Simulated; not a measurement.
# Charge state 0 of V_C in SiC (F-43m), part 2 of 2

Wanted: the geometry of V_C at charge 0 in SiC (F-43m), and the states that it brings. We take a cell of 96 host atoms with 1 C taken out.

Plane-wave PAW DFT, r2SCAN; relaxation and single points of a defect supercell.

So far: The structure; Geometry, r2SCAN.

## Step 2: Geometry, r2SCAN (continued)

Level of this step: plane-wave PAW DFT, r2SCAN; relaxation of all atoms of a defect supercell; PAW set soft_1.

The steps of the relaxation:

```
step  energy less that of the first step (eV)  largest force component (eV/Å)
   1                                   0.0000                          2.0732
   2                                  -2.3026                          1.4108
   3                                  -3.0051                          0.8153
   4                                  -3.1357                          0.3115
   5                                  -3.1264                          0.6470
   6                                  -3.1794                          0.4301
   7                                  -3.2225                          0.4939
   8                                  -3.2452                          0.1682
   9                                  -3.0389                          1.0586
  10                                  -3.2596                          0.0982
  11                                  -3.2664                          0.0900
  12                                  -3.2682                          0.0620
  13                                  -3.2696                          0.0233
  14                                  -3.2699                          0.0115
```

Relaxation steps 5, 9 were tried and not accepted.

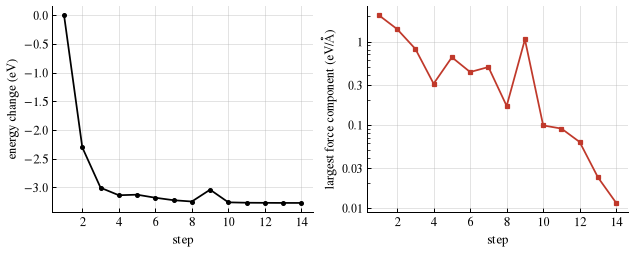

Energy and largest force along the relaxation.

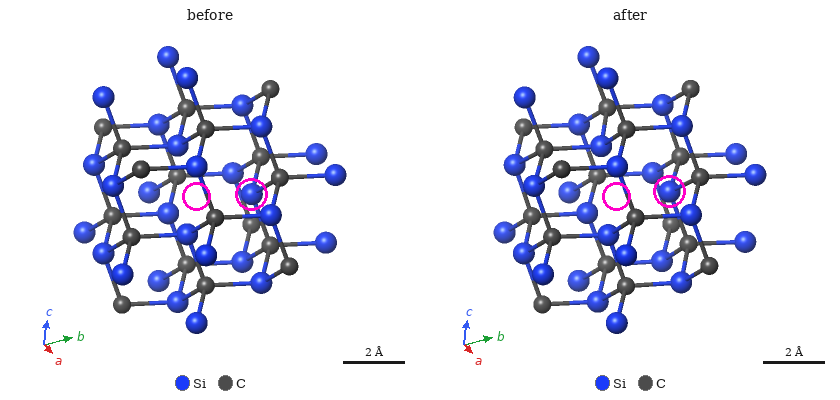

Before and after: the atoms that start within 5 Å of the centre. Si60, which moves most, is ringed if it is among them. A ring with no atom in it marks the empty centre.

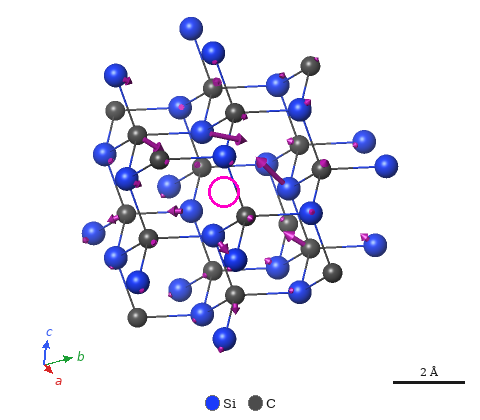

Displacements in the relaxation from the typed sites near the centre, exaggerated, the mean shift taken out; the longest in the cell stands for 0.13 Å. A ring marks the centre wherever it is empty.

The atoms that moved most (Å, from the sites as typed, ahead of the random displacement, the mean shift of all atoms taken out):

```
atom      dx      dy      dz  length
Si60   0.024   0.115  -0.063   0.133
Si54   0.039  -0.100   0.061   0.123
 C48   0.001  -0.059   0.052   0.079
 C59  -0.001   0.058  -0.052   0.078
Si53  -0.027   0.003  -0.040   0.048
Si84  -0.011  -0.009   0.044   0.046
 C46  -0.031   0.006  -0.021   0.038
 C83  -0.027  -0.006   0.020   0.033
```

The largest force component ends at 0.0115 eV/Å, within the tolerance of 0.02 eV/Å. The energy fell by 3.27 eV, counted from the randomly displaced start.

The atoms nearest to the centre after the run:

```
atom  distance (Å)
Si60         1.800
Si54         1.821
Si84         1.913
Si53         1.921
 C59         3.001
 C48         3.004
 C30         3.065
 C77         3.072
 C55         3.077
 C52         3.081
 C22         3.096
 C85         3.100
 C61         3.102
 C24         3.105
 C83         3.111
 C46         3.116
```

## Step 3: Single point

The relaxed structure is kept and the sampling changed to a 2×2×2 shifted mesh. This run also reports how far each state near the gap is spread, and the spin density at the nuclei.

The sampling is now a 2×2×2 shifted mesh.

Contents of q0_M2.point/input.yaml:

```yaml
crystal:
  checkpoint: "../q0_M2.relax.run"
  host: checkpoint
basis:
  ecutwfc: 500
  xc_grid: 2
hamiltonian:
  xc: r2scan
  pseudopotentials: { kind: paw, paw: { folder: soft_1 } }
kpoints:
  mp_grid: { grid: [2, 2, 2], shift: [0.5, 0.5, 0.5] }
magnetization:
  spin_polarized: true
  initial_magnetization: 2
  spin_locking: { lock_magnetization: hard }
scf:
  occupations: { method: fermi_dirac, width: 0.01 }
  max_iter: 100
output:
  forces: true
  eigenvalues: true
  charged_corrections:
    epsilon: 7.06
    static_epsilon: 10.43
    defect_position: [0.416667, 0.5625, 0.5625]
  eigenstates: { localisation: true }
  populations: true
  efg: {}
  band_densities: [{ bands: [v1, v1] }, { bands: [c1, c1] }]
  write_density: true
  write_potential: true
  volumetric_format: npy
  elf: true
checkpoint:
  read: "../q0_M2.relax.run"
  write: "../q0_M2.point.run"
  compress: false
  write_wavefunctions: false
  write_every: 100000
```

Launch:

```
$ dft run input.yaml --threads 4 --pin off --max-ram 15073MiB --backend cpu --events-out ev --progress --plain --runs-dir out
```

Numbers of over 12 decimals in the logs are rounded to 6 here.

Log:

```text
[...]
crystal.checkpoint: the structure is that of <dir>, a `relax` run, at its step 14: its result, under r2scan at a charge of 0 e; 95 atoms read, 0 with a starting moment; crystal.structure_sha256 for this input is
[...]
Crystal: 95 atoms, lattice volume = 992.252 Å³
Basis set: ecut = 500 eV, 25191 PW (Γ), exchange–correlation on 144×180×180 points (8 copies of the dense FFT grid, shifted against one another)
Bands: 286, of which v1, the nominal top of the filled ones, is band 190 counted from 1 (189 counted from 0)
Symmetry: 1 space group operations
[...]
k-points: 4 of 8 (time reversal used)
[...]
Stability of the state it starts from, as read at its close in the collinear treatment: not read, because the mixer in use, unlike msr1, does not test its closes by its own steps (another_mixer); its run was given moments
Starting moments: Σ|m| = 2 μB on 95 of 95 sites; this step starts from the density that it was given
[...]
SCF iter  11: F=-42527.110770 eV  HF=-42527.110770 eV  |F-HF|=2.44e-9  |Δ(HF+E_count)|=   1.95e-8  Δρ=5.73e-7 (↑5.73e-7 ↓5.54e-7)  dr2=7.54e-9  dr2_τ=3.93e-11  dr2_m=3.37e-10  M=2.000 μB ∫|m|=2.162 μB  ethr=1.27e-11  ⟨swp⟩=8.1  Hψ=11695  notcnv=0
SCF 1 converged in 11 iterations: F = -42527.110770 eV  dr2 = 7.54e-9
[...]
this state was not tested for a lower state beside it, because the mixer in use, unlike msr1, does not test its closes by its own steps (another_mixer; see scf.mixing.algorithm and scf.lower_state_search)
SCF converged after 11 iterations
Magnetization: 2.0000 μB (191.0000 up, 189.0000 down)
Absolute magnetization: 2.1673 μB (∫|ρ↑−ρ↓|, with the PAW one-centre terms)
[...]
Per-site moments (μB) at R_I (Å): [(0.000111106, 0.777600), (3.969440791264527e-5, 0.778028), (9.30418817315913e-5, 0.777811), [... 92 left out ...]
Free energy (F): -42527.110770 eV
[...]
Internal energy: -42527.110770 eV  (E = F + TS)
E sigma→0 (E₀):  -42527.110770 eV
Fermi energy:    11.152628 (↑ 11.152643, ↓ 10.280075) eV
[...]
--- Forces (eV/Å), atoms counted from 1 ---
  atom   1  Si     0.06229237    -0.00964320    -0.00928348
  atom   2  C     -0.04928340     0.00173230    -0.00023599
  [... 27 atoms left out ...]
  atom  30  C     -0.05693773    -0.00063027    -0.04399992
  [... 17 atoms left out ...]
  atom  48  C      0.00887634     0.04861268    -0.00866343
  [... 3 atoms left out ...]
  atom  52  C      0.05029991    -0.00228020    -0.03869907
  atom  53  Si    -0.03378840     0.11190330    -0.09155345
  atom  54  Si    -0.00836358    -0.13687981    -0.17019829
  atom  55  C     -0.04398074     0.04204273     0.07824379
  [... 3 atoms left out ...]
  atom  59  C      0.01493303    -0.01737869     0.00682632
  atom  60  Si    -0.01690102     0.04338153     0.10566182
  [... 16 atoms left out ...]
  atom  77  C      0.01543164     0.02046323     0.02154696
  [... 6 atoms left out ...]
  atom  84  Si    -0.10717634    -0.17687812     0.10002584
  [... 11 atoms left out ...]
  max |Σ_I F_I| component: 1.97e-2 eV/Å
--- PAW observables at the nuclei: V_zz in 10²¹ V/m², potentials from the cell's mean, atoms counted from 1 ---
  [... 58 lines on atoms farther from the defect left out ...]
  atom  30  C  V_zz =    +0.600435   η = 0.2975   by run symmetry: allowed
            electrostatic potential = -418.358945 V   contact ρ = 865.630388 e/Å³   contact ρ_s (e/Å³): all electrons +0.176330, valence +0.195851
  [... 34 lines on atoms farther from the defect left out ...]
  atom  48  C  V_zz =    +1.117897   η = 0.1114   by run symmetry: allowed
[...]
atom  52  C  V_zz =    +0.560964   η = 0.2712   by run symmetry: allowed
[...]
atom  53  Si V_zz =    +1.656883   η = 0.3073   by run symmetry: allowed
[...]
atom  54  Si V_zz =    +3.654433   η = 0.4443   by run symmetry: allowed
[...]
atom  55  C  V_zz =    +0.539355   η = 0.3197   by run symmetry: allowed
[...]
atom  59  C  V_zz =    +1.126557   η = 0.0905   by run symmetry: allowed
[...]
atom  60  Si V_zz =    +3.814705   η = 0.4114   by run symmetry: allowed
[...]
atom  77  C  V_zz =    +0.617204   η = 0.2705   by run symmetry: allowed
[...]
atom  84  Si V_zz =    +1.708150   η = 0.4000   by run symmetry: allowed
[...]
--- Band table (eV; the first three rows and the last of 8) ---
[...]
[... further k-points left out ...]
--- Löwdin populations: 95 sites ---
  site symbol       q [e]    m [muB]
     0     Si      2.9494     0.0006
     1      C      4.9706     0.0003
  [... 27 atoms left out ...]
    29      C      4.9535     0.0378
  [... 17 atoms left out ...]
    47      C      4.9317     0.0077
  [... 3 atoms left out ...]
    51      C      4.9477     0.0226
    52     Si      3.2959     0.4695
    53     Si      3.2270     0.1968
    54      C      4.9547     0.0400
  [... 3 atoms left out ...]
    58      C      4.9323     0.0107
    59     Si      3.2236     0.1687
  [... 16 atoms left out ...]
    76      C      4.9460     0.0177
  [... 6 atoms left out ...]
    83     Si      3.2932     0.4538
  [... 11 atoms left out ...]
  spilling = 0.010235 (of n_electrons = 380.000000)
--- Band densities, each state counted as filled ---
  window                                       electrons  max residual (eV)  cut levels
  bands: [v1, v1]                    1.000000 + 1.000000             4.3e-4           0
  bands: [c1, c1]                    1.000000 + 1.000000             4.3e-4           0
```

Wall time 5.7 min (4 threads of Arm Neoverse V2, shared host); peak memory 7.3 GiB; 21 min of CPU time.

Under r2SCAN at a 2×2×2 shifted mesh the largest force component on this structure is 0.18 eV/Å, so it isn't at rest in these settings.

States next to the filling edge at the first k-point, on the run's own zero (eigenstates.tsv). The participation number counts the atoms that a state is spread over, of 95; bands count from 0.

```
spin  band  energy (eV)  occupation  participation  largest share on  share
down   183        8.681        1.00           61.8               C32   0.04
down   184        8.730        1.00           62.5               C65   0.03
down   185        8.759        1.00           63.2               C48   0.03
down   186        8.900        1.00           63.6               C89   0.03
down   187        9.083        1.00           64.6               C34   0.03
down   188        9.168        1.00           58.3                C8   0.03
down   189       11.445        0.00           82.0              Si60   0.03
down   190       11.777        0.00           23.6              Si84   0.12
down   191       12.023        0.00           13.9              Si53   0.19
down   192       12.154        0.00           12.2              Si60   0.18
down   193       12.393        0.00           89.6              Si54   0.02
  up   185        8.741        1.00           62.8               C48   0.03
  up   186        8.882        1.00           63.5               C89   0.03
  up   187        9.060        1.00           62.0               C34   0.03
  up   188        9.155        1.00           57.3               C67   0.03
  up   189       10.691        1.00           15.3              Si54   0.13
  up   190       10.913        1.00           10.9              Si53   0.20
  up   191       11.471        0.00           86.6              Si84   0.03
  up   192       11.874        0.00           11.6              Si60   0.18
  up   193       12.348        0.00           90.8              Si53   0.02
  up   194       12.473        0.00           89.3              Si84   0.02
  up   195       12.993        0.00           90.0              Si84   0.02
```

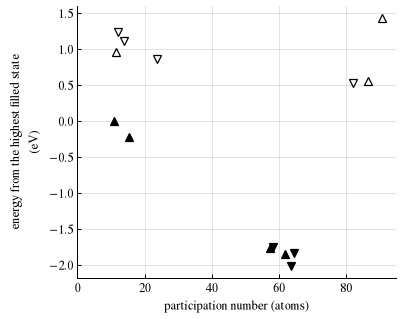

States next to the filling edge at the first k-point: energy against spread. Filled marks are occupied, open marks empty; triangles up and down are the spins.

Under r2SCAN at the first k-point of a 2×2×2 shifted mesh, the highest filled state is spin up, spread over 11 of 95 atoms, and the lowest empty one, 0.53 eV above it, is spin down, spread over 82 of 95 atoms.

Valence electrons by atom (Löwdin), nearest atoms first, with the excess over far atoms of the same element, which can also hold differences between inequivalent host sites (the log counts sites from 0):

```
atom  distance from the centre (Å)  electrons  excess
Si60                          1.80      3.224   0.275
Si54                          1.82      3.227   0.278
Si84                          1.91      3.293   0.344
Si53                          1.92      3.296   0.347
 C59                          3.00      4.932  -0.038
 C48                          3.00      4.932  -0.038
 C30                          3.07      4.954  -0.017
 C77                          3.07      4.946  -0.024
```

The largest moments in the atoms' spheres: Si53 0.10, Si84 0.10, Si54 0.05, C85 0.04, Si60 0.04, C22 0.04 μB.

Contact couplings A = (2/3) μ0 ge μB gN μN ρs / (2S h), for each element's most abundant magnetic isotope:

```
atom  isotope  distance from the centre (Å)  contact spin density (e/Å³)  A (MHz)
Si53     29Si                          1.92                         3.43   -225.8
Si84     29Si                          1.91                         3.37   -221.6
Si54     29Si                          1.82                         1.48    -97.3
Si60     29Si                          1.80                         1.20    -79.0
Si21     29Si                          4.75                        0.381    -25.1
 C85      13C                          3.10                        0.288     24.0
 C22      13C                          3.10                        0.277     23.1
 C61      13C                          3.10                        0.237     19.7
 C24      13C                          3.10                        0.226     18.8
 C55      13C                          3.08                        0.199     16.5
```

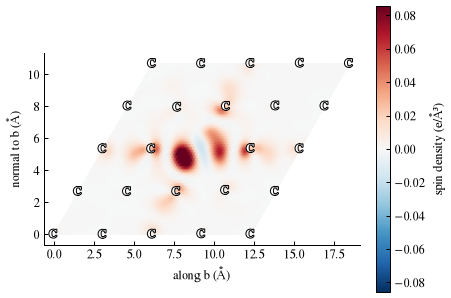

Spin density in the bc plane at fractional x = 0.417, through the centre, with atoms of C within 0.45 Å of it.

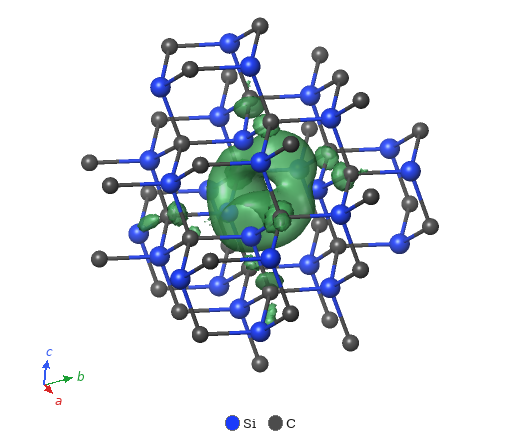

Surface of spin density = 0.026 e/Å³, which holds about 50 % of the integral of its size. Atoms within 5.5 Å of the centre are drawn.

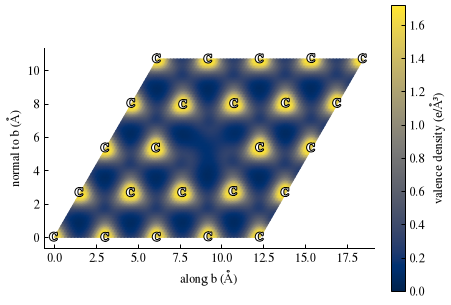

Valence density in the bc plane at fractional x = 0.417, through the centre, with atoms of C within 0.45 Å of it. It is the smooth field of the valence electrons, not physical close to the nuclei.

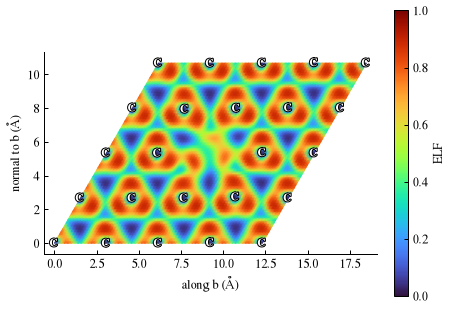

ELF in the bc plane at fractional x = 0.417, through the centre, with atoms of C within 0.45 Å of it. It is the smooth field of the valence electrons, not physical close to the nuclei.

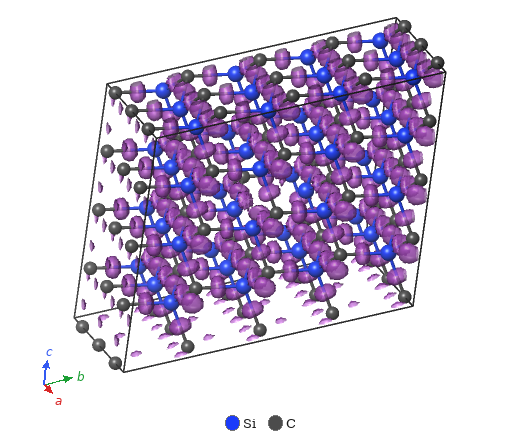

Surface of ELF = 0.85. Bonds to atoms that aren't drawn are left out.

From the caveats of place-levels on the r2SCAN run of this state at a 2×2×2 shifted mesh, each cut to its opening words:

- charge 0 (2 μB): flagged: stability check not made

## Step 4: Summary of results

```yaml
charge: 0
total_moment: 2.00 μB, locked in the input
energy_over_the_lowest_state_of_this_charge_uncorrected: 0.12 eV
energy_gained_in_the_first_finished_relaxation_of_this_state_as_set_up: 3.27 eV, from the randomly displaced start
largest_displacement_from_the_ideal_sites: 0.13 Å
atoms_nearest_to_the_centre: Si 1.80, Si 1.82, Si 1.91, Si 1.92, C 3.00, C 3.00 Å
highest_filled_state_at_the_first_k_point: spin up, spread over 11 of 95 atoms
lowest_empty_state_at_the_first_k_point: 0.53 eV above it, spin down, spread over 82 of 95 atoms
```

**Reading.** At charge 0 the cell relaxes by 3.27 eV from its start (a figure that depends in part on that start) in its first finished relaxation; after the last one (r2SCAN) atoms stand up to 0.13 Å from the ideal sites; at the first k-point the highest filled state is spread over 11 of 95 atoms and the lowest empty one lies 0.53 eV above it. place-levels (r2SCAN) holds charge 0 at 0 μB (lowest) and 2 μB (0.12 eV over the lowest), and puts (+1/0) at 1.59 eV and (0/−1) at 1.96 eV (with band filling) (no change of the lowest state) above the valence top, with a gap of 1.70 eV. Another run of this charge, with another spin or start, lies 0.12 eV lower under r2SCAN at a 2×2×2 shifted mesh, a margin that sampling or further relaxation can turn. The energy fell by 3.270 eV from the randomly displaced start; against the sites as typed, Si60 ends farthest off, by 0.13 Å, once the mean shift is taken out. What this leaves open: r2SCAN makes the gap too small and tends to spread out bound carriers; force components of up to 0.18 eV/Å remain in a run at the final settings.

[Logs are printed without paths, hosts, clocks, repeated set-up lines and the standing remarks that a program may print on its own settings, such as how far it seeks lower states.]

[Hosts, paths, dates, database ids (printed as entryN), source tags and the programs' standing remarks are cut or masked in the printed files.]

[A defect's name tells the site on which it was built; relaxed atoms can leave that site.]

[For some hosts the program warned that the k-mesh of the response run may be too coarse for force constants and the static dielectric constant; such warnings are not shown here.]
